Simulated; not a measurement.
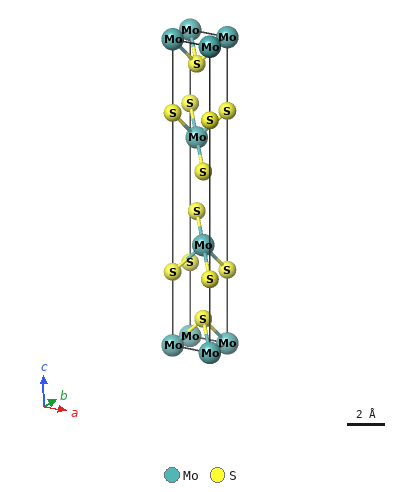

Fig. 1: The structure as given in the input (ball-and-stick view of the cell 3 times as large as that of the calculation, set on its symmetry axes, seen slightly off an axis). An atom can appear more than once, as a periodic image.

MoS2: geometry relaxation (part 1 of 2)

System: MoS2 (3 atoms in the cell).
Method: DFT revPBE + D4, scalar-relativistic, plane waves, PAW, spin-polarised.

The structure derives from an entry of the Crystallography Open Database. It belongs to a series of runs on one base structure; here: volume × 0.96.

### The input
```yaml
crystal:
  lattice:
    - [1.5424369909, 0.8905264121, 5.7256000355]
    - [-1.5424369909, 0.8905264121, 5.7256000355]
    - [0.0, -1.7810528236, 5.7256000356]
  atoms:
    - { symbol: Mo, position: [0.0, 0.0, 0.0], spin: 0.05 }
    - { symbol: S, position: [0.7595150667, 0.7595150667, 0.7595150667] }
    - { symbol: S, position: [0.2404849333, 0.2404849333, 0.2404849333] }
basis:
  ecutwfc: 420
  ecutrho_ratio: 4
kpoints:
  mp_grid: { grid: [8, 8, 8] }
hamiltonian:
  xc: revpbe
  dispersion: d4
scf:
  occupations: { method: gaussian, width: 0.05 }
output:
  forces: true
  stress: true
  eigenvalues: true
  populations: true
magnetization:
  spin_polarized: true
relax:
  f_tol: 0.01
  max_steps: 40
  cell: { stress_tol: 0.1, fix: [volume] }
```

Run on 4 threads of Arm Neoverse V2, 24 GiB of memory available, shared host.

Launch command:
```bash
dft run input.yaml --threads 4 --pin off --max-ram 8192MiB --backend cpu --events-out ev --progress --plain --runs-dir out
```

### What the program printed
```
basis.fft_grid_basis auto: the FFT boxes are laid along the combinations [[1, 0, -1], [0, 1, -1], [0, 0, 1]] of the cell's own vectors, 3.085, 3.085 and 5.996 Å long. The dense box has 24×24×45 points. Along the cell's own vectors, as sized, it would have 45×45×45, 3.52 times as many. Of the 12 symmetry operations that the crystal satisfies within crystal.symmetry.tolerance (time reversal apart; of a slab, those that keep its plane) the dense box along the cell's own vectors carries 12, and the one as laid loses 8 of those. basis.fft_grid_basis: typed keeps the cell's own vectors: state it where this run's energies or levels are differenced outside the engine with another run's, or held beside a run that keeps those vectors.
Engine: dft, aarch64-unknown-linux-gnu
Pseudopotentials: kind: paw
Pseudopotential: Mo, paw, valence charge 14, recommended cutoff 420 eV (normal), Mo.paw
Pseudopotential: S, paw, valence charge 6, recommended cutoff 420 eV (normal), S.paw
Functional definition: revPBE
  parameter kappa = 1.245
  parameter beta = 0.06672455060314922
  exchange = pbe_x(kappa = kappa, mu = beta*pi^2/3)
  correlation = pbe_c(beta = beta)
Crystal: 3 atoms, lattice volume = 47.187 Å³
Basis set: ecut = 420 eV, 919 PW (Γ), FFT grids on a1−a3, a2−a3, a3, exchange–correlation on 48×48×90 points (8 copies of the dense FFT grid, shifted against one another)
Bands: 18, of which v1, the nominal top of the filled ones, is band 13 counted from 1 (12 counted from 0)
Symmetry: 12 space group operations
Space group: R-3m (ITA 166), of the structure as read, at distance tolerance 3.6e-5 Å
Magnetic group: BNS 166.97 (UNI 1327), of the structure as read, at distance tolerance 3.6e-5 Å
k-points: 65 of 512
Non-local potential: Mo, projectors of the file, l = 0: 3, l = 1: 2, l = 2: 2, l = 3: 1
Non-local potential: S, projectors of the file, l = 0: 2, l = 1: 2, l = 2: 2
PAW form: soft (Blöchl's): semilocal exchange-correlation on the pseudo side does not see the compensation charge
PAW frozen core: Mo, regenerated for the run's functional, and the local potential with it (the file was generated under x = pbe(κ = 0.804, μ = 0.2195149727645171), c = pbe(β = 0.06672455060314922))
PAW frozen core: S, regenerated for the run's functional, and the local potential with it (the file was generated under x = pbe(κ = 0.804, μ = 0.2195149727645171), c = pbe(β = 0.06672455060314922))
PAW one-centre angular grid: Mo, 590 points (default); XC on 64 Gauss nodes
PAW one-centre angular grid: S, 110 points (default); XC on 64 Gauss nodes
Initial density: superposition of atomic densities (chi_scale 0.1, normalization cell)
Starting moments: Σ|m| = 0.05 μB on 1 of 3 sites
Initial wavefunctions: pseudopotential atomic-orbital guess
Functional: x = revpbe(κ = 1.245, μ = 0.2195149727645171), c = pbe(β = 0.06672455060314922)
SCF iter   1: F=—  HF=-6775.497180 eV  |F-HF|=—  |Δ(HF+E_count)|=         —  Δρ=3.90e-2 (↑3.90e-2 ↓3.85e-2)  dr2=3.88e0  dr2_m=8.66e-5  M=0.030 μB ∫|m|=0.033 μB  β_m=0.30  ethr=3.10e-3  ⟨swp⟩=5.7  Hψ=12885  notcnv=0
Mixer restart at iter 1: flushing history
preconditioner: auto → Kerker (q_TF=auto, 2.470 Å⁻¹)  [metal: Δε(μ)=0.008 eV  Ē_g=9.670 eV  σ=0.050 eV  W_gap=0.09  n_scr=16 (ndim 8)  ℏωp=22.9 eV  f_vac=0.000  D(μ)=1.87/eV (n_scr^D=16)]
spin=Collinear: Kerker preconditioning applied to the charge; magnetization (m = ρ↑ − ρ↓) channel mixes plain (no charge-response kernel on spin).
SCF iter   2: F=—  HF=-6774.706347 eV  |F-HF|=—  |Δ(HF+E_count)|=   7.91e-1  Δρ=2.56e-2 (↑2.56e-2 ↓2.53e-2)  dr2=1.53e0  dr2_m=5.21e-5  M=0.027 μB ∫|m|=0.031 μB  β_m=0.55  ethr=3.10e-3  ⟨swp⟩=2.7  Hψ=5157  notcnv=0  defer=103
SCF iter   3: F=—  HF=-6774.147318 eV  |F-HF|=—  |Δ(HF+E_count)|=   5.59e-1  Δρ=6.36e-3 (↑6.16e-3 ↓6.36e-3)  dr2=1.40e-1  dr2_m=4.40e-5  M=0.011 μB ∫|m|=0.020 μB  β_m=0.78  ethr=3.10e-3  ⟨swp⟩=2.1  Hψ=4400  notcnv=0  defer=103
SCF iter   4: F=—  HF=-6774.188416 eV  |F-HF|=—  |Δ(HF+E_count)|=         —  Δρ=2.33e-3 (↑2.33e-3 ↓2.17e-3)  dr2=2.29e-2  dr2_m=2.14e-5  M=0.001 μB ∫|m|=0.005 μB  β_m=0.78  ethr=5.38e-4  ⟨swp⟩=3.1  Hψ=4951  notcnv=0  defer=106
Mixer restart at iter 4: flushing history
SCF iter   5: F=—  HF=-6774.185692 eV  |F-HF|=—  |Δ(HF+E_count)|=   2.72e-3  Δρ=1.12e-3 (↑1.12e-3 ↓1.10e-3)  dr2=7.59e-3  dr2_m=3.94e-6  M=0.001 μB ∫|m|=0.002 μB  β_m=0.89  ethr=8.79e-5  ⟨swp⟩=2.8  Hψ=3637  notcnv=0  defer=106
SCF iter   6: F=—  HF=-6774.185194 eV  |F-HF|=—  |Δ(HF+E_count)|=   4.98e-4  Δρ=4.22e-4 (↑4.22e-4 ↓4.16e-4)  dr2=7.61e-4  dr2_m=3.25e-8  M=0.000 μB ∫|m|=0.000 μB  β_m=0.91  ethr=2.92e-5  ⟨swp⟩=2.4  Hψ=3070  notcnv=0  defer=106
SCF iter   7: F=—  HF=-6774.185439 eV  |F-HF|=—  |Δ(HF+E_count)|=   2.45e-4  Δρ=1.33e-4 (↑1.26e-4 ↓1.33e-4)  dr2=3.93e-5  dr2_m=3.52e-8  M=-0.000 μB ∫|m|=0.000 μB  β_m=0.95  ethr=2.93e-6  ⟨swp⟩=2.0  Hψ=3306  notcnv=0  defer=106
SCF iter   8: F=—  HF=-6774.185485 eV  |F-HF|=—  |Δ(HF+E_count)|=   4.64e-5  Δρ=4.33e-5 (↑4.33e-5 ↓4.17e-5)  dr2=5.48e-6  dr2_m=7.02e-10  M=-0.000 μB ∫|m|=0.000 μB  β_m=0.98  ethr=1.51e-7  ⟨swp⟩=2.0  Hψ=3523  notcnv=0  defer=106
SCF iter   9: F=—  HF=-6774.185491 eV  |F-HF|=—  |Δ(HF+E_count)|=   5.88e-6  Δρ=1.64e-5 (↑1.64e-5 ↓1.56e-5)  dr2=9.05e-7  dr2_m=1.51e-10  M=-0.000 μB ∫|m|=0.000 μB  β_m=0.99  ethr=2.11e-8  ⟨swp⟩=2.0  Hψ=3357  notcnv=0  defer=106
SCF iter  10: F=—  HF=-6774.185491 eV  |F-HF|=—  |Δ(HF+E_count)|=   5.62e-7  Δρ=5.78e-6 (↑5.56e-6 ↓5.78e-6)  dr2=1.57e-7  dr2_m=7.14e-12  M=-0.000 μB ∫|m|=0.000 μB  β_m=0.99  ethr=3.48e-9  ⟨swp⟩=2.2  Hψ=3657  notcnv=0  defer=106
SCF iter  11: F=—  HF=-6774.185491 eV  |F-HF|=—  |Δ(HF+E_count)|=   9.78e-9  Δρ=1.81e-6 (↑1.81e-6 ↓1.81e-6)  dr2=1.63e-8  dr2_m=1.06e-13  M=0.000 μB ∫|m|=0.000 μB  β_m=1.00  ethr=6.05e-10  ⟨swp⟩=2.1  Hψ=2678  notcnv=0  defer=106
SCF iter  12: F=-6774.185491 eV  HF=-6774.185491 eV  |F-HF|=2.55e-11  |Δ(HF+E_count)|=  1.60e-10  Δρ=1.63e-7 (↑1.63e-7 ↓1.63e-7)  dr2=4.79e-11  dr2_m=3.92e-14  M=0.000 μB ∫|m|=0.000 μB  ethr=6.27e-11  ⟨swp⟩=6.7  Hψ=9216  notcnv=0
WARN: the starting moments were not kept: the SCF closed with an absolute magnetisation of 4.1e-7 μB, where they sum to 0.05 μB in size (1 site). That is at most 0.1 of that sum. Measured as dr2_m measures the in/out step, that magnetisation stands 2.4e-14 eV from none, at or under the dr2_threshold of 1.0e-7 eV: it is no larger than a step whose dr2_m would equal this threshold. The system may hold no moment; this SCF shows only that its start led to no more than that. To try another start: raise the starting moments (crystal.atoms[].spin, magnetization.per_species, magnetization.initial_magnetization, or on a non-collinear deck that types none of these the spinor_matrix: blocks that start its atoms; where the total moment is fixed, keep their sum and leave initial_magnetization as it is; typed ones take the place of any that the run laid by itself, positive ones on a crystal's lanthanoids without a Hubbard term where scf.initial_density.shell_occupations: [] is typed) or, if the notice of its spin-set hold's release reads "site moments contracting" or "site moments show no strong build", lengthen the hold (scf.mixing.spin_hold: { on: { confirm: 4 } }). Each may lead to a state that holds a moment. A second SCF, from the converged charge density, with the starting moments and any scf.initial_density.shell_occupations laid on it anew, would have followed, and was not run: the deck does not ask for one (magnetization.retry_lost_moments is false, the default). To let it run, set magnetization.retry_lost_moments: true and run the deck again, where that key's refused combinations let it; where memory then withholds it, that run's warning says so.
SCF 1 converged in 12 iterations: F = -6774.185491 eV  dr2 = 4.79e-11
  greatest PAW one-centre occupation: 0.998 electrons in one spin orbital (limit 2), on the Mo atom at site 0 (counted from 0), in its partial waves of l = 0
relax step   1: F+E_penalty+E_count = -6774.18549144 eV  Δ(F+E_penalty+E_count) = +0.000e0 eV  max|allowed force component| = 3.272e-1 eV/Å  Δτ_max = 0.0000 Å  P = +5.082 GPa  Ω = 47.187 Å³  fix = [volume]  reactions: volume +5.082 GPa  (12 SCF iters, dr2 threshold 1.00e-7 eV, accepted)
Initial density: handed on by an earlier stage of this run
Starting moments: Σ|m| = 0.05 μB on 1 of 3 sites; this step starts from the density that it was given
Initial wavefunctions: those handed on with the density
iter 1 solved again at ethr=4.42e-6 eV; its pass at ethr=3.10e-3 eV (dr2=1.15e-3 eV) is discarded
SCF iter   1: F=—  HF=-6774.188604 eV  |F-HF|=—  |Δ(HF+E_count)|=         —  Δρ=9.31e-4 (↑9.31e-4 ↓9.29e-4)  dr2=1.21e-3  dr2_m=2.45e-8  M=-0.000 μB ∫|m|=0.000 μB  β_m=0.65  ethr=4.42e-6  ⟨swp⟩=2.2  Hψ=14162  notcnv=0
preconditioner: auto → none  [metal: Δε(μ)=0.035 eV  Ē_g=9.136 eV  σ=0.050 eV  W_gap=0.34  n_scr=4 (ndim 8)  ℏωp=22.9 eV  f_vac=0.000  D(μ)=1.23/eV (n_scr^D=2)]
SCF iter   2: F=—  HF=-6774.188787 eV  |F-HF|=—  |Δ(HF+E_count)|=   1.83e-4  Δρ=5.65e-4 (↑5.65e-4 ↓5.65e-4)  dr2=1.46e-3  dr2_m=5.51e-9  M=-0.000 μB ∫|m|=0.000 μB  β_m=0.39  ethr=4.42e-6  ⟨swp⟩=2.0  Hψ=3516  notcnv=0
SCF iter   3: F=—  HF=-6774.189361 eV  |F-HF|=—  |Δ(HF+E_count)|=   5.74e-4  Δρ=3.15e-4 (↑3.15e-4 ↓3.14e-4)  dr2=1.12e-4  dr2_m=5.51e-9  M=-0.000 μB ∫|m|=0.000 μB  β_m=0.52  ethr=4.42e-6  ⟨swp⟩=2.0  Hψ=3118  notcnv=0
SCF iter   4: F=—  HF=-6774.189981 eV  |F-HF|=—  |Δ(HF+E_count)|=   6.20e-4  Δρ=1.25e-4 (↑1.25e-4 ↓1.25e-4)  dr2=7.79e-5  dr2_m=8.15e-10  M=-0.000 μB ∫|m|=0.000 μB  β_m=0.54  ethr=4.32e-7  ⟨swp⟩=2.2  Hψ=3668  notcnv=0
SCF iter   5: F=—  HF=-6774.190182 eV  |F-HF|=—  |Δ(HF+E_count)|=   2.01e-4  Δρ=5.52e-5 (↑5.51e-5 ↓5.52e-5)  dr2=1.11e-5  dr2_m=1.07e-10  M=-0.000 μB ∫|m|=0.000 μB  β_m=0.69  ethr=3.00e-7  ⟨swp⟩=2.2  Hψ=3424  notcnv=0
SCF iter   6: F=—  HF=-6774.190239 eV  |F-HF|=—  |Δ(HF+E_count)|=   5.72e-5  Δρ=1.81e-5 (↑1.80e-5 ↓1.81e-5)  dr2=1.39e-6  dr2_m=1.20e-12  M=-0.000 μB ∫|m|=0.000 μB  β_m=0.84  ethr=4.29e-8  ⟨swp⟩=2.2  Hψ=3903  notcnv=0
SCF iter   7: F=—  HF=-6774.190242 eV  |F-HF|=—  |Δ(HF+E_count)|=   3.49e-6  Δρ=1.02e-6 (↑1.01e-6 ↓1.02e-6)  dr2=3.52e-9  dr2_m=4.10e-13  M=0.000 μB ∫|m|=0.000 μB  β_m=0.82  ethr=5.36e-9  ⟨swp⟩=2.7  Hψ=4337  notcnv=0
SCF iter   8: F=-6774.190242 eV  HF=-6774.190242 eV  |F-HF|=1.26e-8  |Δ(HF+E_count)|=   3.79e-9  Δρ=1.62e-6 (↑1.62e-6 ↓1.62e-6)  dr2=1.37e-8  dr2_m=2.52e-14  M=0.000 μB ∫|m|=0.000 μB  ethr=1.35e-11  ⟨swp⟩=1.1  Hψ=6770  notcnv=0
the starting moments were not kept: the SCF closed with an absolute magnetisation of 1.1e-7 μB, where they sum to 0.05 μB in size (1 site). That is at most 0.1 of that sum. Measured as dr2_m measures the in/out step, that magnetisation stands 2.7e-15 eV from none, at or under the dr2_threshold of 3.0e-7 eV: it is no larger than a step whose dr2_m would equal this threshold.
SCF 2 converged in 8 iterations: F = -6774.190242 eV  dr2 = 1.37e-8
relax step   2: F+E_penalty+E_count = -6774.19024243 eV  Δ(F+E_penalty+E_count) = -4.751e-3 eV  max|allowed force component| = 1.082e-1 eV/Å  Δτ_max = 0.0262 Å  P = +2.535 GPa  Ω = 47.187 Å³  energy of the carried Pulay correction = -1.341e-18 eV  fix = [volume]  reactions: volume +2.535 GPa  (8 SCF iters, dr2 threshold 3.00e-7 eV, accepted)
iter 1 solved again at ethr=6.14e-7 eV; its pass at ethr=3.10e-3 eV (dr2=1.60e-4 eV) is discarded
```

Timing: the run behind this (3 atoms in its input) took 7.1 s of wall time on 4 threads of Arm Neoverse V2. The machine was shared with other jobs. The program was a development build.
